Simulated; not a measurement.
**Run report: CH$_{7}$N$_{2}$OSc, single-point calculation**

The run: single-point calculation of CH$_{7}$N$_{2}$OSc, SMILES C[O][Sc]([NH2])[NH2]. Method and program: RKS HSE06 (plane-wave form)-D4/def2-TZVPP.

The geometry comes from this level: PBE0-D4/def2-TZVP.

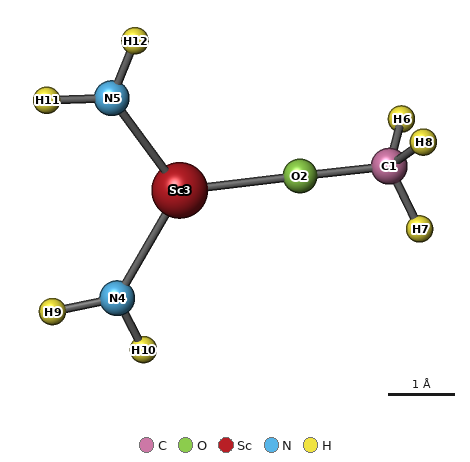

Figure 1. The structure as given in the input (ball-and-stick view, seen at a tilt; atoms are numbered from 1 in the order of the input). Sticks mark near contacts. Bond lengths as drawn: C–H 1.10 Å, C–O 1.38 Å, H–N 1.01 Å, N–Sc 2.00 Å and O–Sc 1.87 Å.

## Input file
```yaml
crystal:
  periodic: [false, false, false]
  atoms:
    - {symbol: C, position_ang: [-2.397336, 0.382939, 0.692254]}
    - {symbol: O, position_ang: [-1.086247, 0.169314, 0.305246]}
    - {symbol: Sc, position_ang: [0.691337, -0.111070, -0.202341]}
    - {symbol: N, position_ang: [2.085637, 1.265167, 0.180149]}
    - {symbol: N, position_ang: [1.224962, -1.793644, -1.134218]}
    - {symbol: H, position_ang: [-3.026405, 0.644335, -0.168186]}
    - {symbol: H, position_ang: [-2.470615, 1.202026, 1.419161]}
    - {symbol: H, position_ang: [-2.826156, -0.514833, 1.155595]}
    - {symbol: H, position_ang: [3.068466, 1.198848, -0.055663]}
    - {symbol: H, position_ang: [1.953209, 2.156590, 0.640510]}
    - {symbol: H, position_ang: [2.159267, -2.032610, -1.443984]}
    - {symbol: H, position_ang: [0.623882, -2.567041, -1.388524]}
basis:
  gaussian: {orbitals: def2-TZVPP}
hamiltonian: {xc: hse06, dispersion: d4}
output: {orbitals: {seedname: orbitals}}
```

Run on 4 threads of AMD EPYC, 31 GiB of memory available, shared host.

Command:
```bash
dft run in.yaml --threads 4 --pin off --events-out ev --progress --plain --max-ram 11315MiB
```

## Log
```
Functional definition: HSE06
  name "HSE06"
  cite "Heyd, Scuseria & Ernzerhof, J. Chem. Phys. 118, 8207 (2003) doi:10.1063/1.1564060"
  cite "Krukau, Vydrov, Izmaylov & Scuseria, J. Chem. Phys. 125, 224106 (2006) doi:10.1063/1.2404663"
  cite "Heyd & Scuseria, J. Chem. Phys. 120, 7274 (2004) doi:10.1063/1.1668634"
  cite "Ernzerhof & Perdew, J. Chem. Phys. 109, 3313 (1998) doi:10.1063/1.476928"
  cite "Perdew, Burke & Ernzerhof, Phys. Rev. Lett. 77, 3865 (1996) doi:10.1103/PhysRevLett.77.3865"
  parent pbe
  parameter a = 0.25
  parameter omega = 0.11/bohr
  # The whole range is PBE's own exchange, as in plane waves. The composition of these papers is wPBEh.
  exchange = pbe_x - a*pbe_x_sr(omega) + a*exact_x_sr(omega)
  correlation = pbe_c
1596 factors; their error is unknown
134 factors; integrals over basis functions are off by at most 2.5e-6 eV
mean field evaluation 1: about -26848.6481 eV, gradient 1.1e2 eV
mean field evaluation 2: about -26679.1811 eV, gradient 3.2e2 eV
mean field evaluation 4: about -26870.6728 eV, gradient 1.9e1 eV
mean field evaluation 8: about -26871.4344 eV, gradient 9.9e-2 eV
mean field evaluation 16: about -26871.5339 eV, gradient 3.9e-5 eV
mean field -26871.53391184 eV, -987.5106570804 hartree, gradient 3.9e-5 eV, S^2 0.000000; 0 other end points of the search recorded, 0 dependent functions left out
reference -26871.53397304 eV, -987.5106593292 hartree; 28, 28 occupied and 258, 258 virtual orbitals, 1596 factors
Total energy: -26871.68788574 eV, -987.5163155166 hartree
```

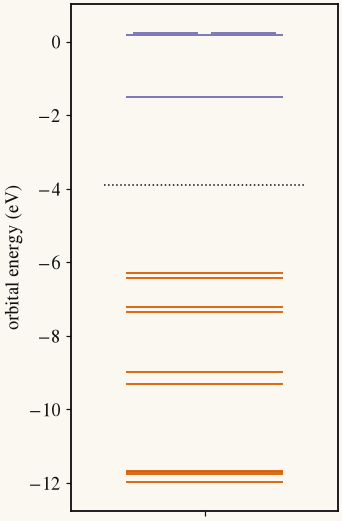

Figure 2. Orbital energies near the frontier; the dotted line parts filled from empty levels, and levels within 0.02 eV of each other stand side by side. Highest filled −6.29 eV, lowest empty −1.50 eV, 4.79 eV apart.

## Key numbers

```tsv
quantity	value
outcome	converged
total energy	−26871.6879 eV
mean-field energy	−26871.5340 eV
dispersion energy	−0.1539 eV
SCF solution under orbital rotations	stable
HOMO	−6.29 eV
LUMO	−1.50 eV
wall time	4.5 s (CPU time 16 s)
peak memory	0.83 GiB
```
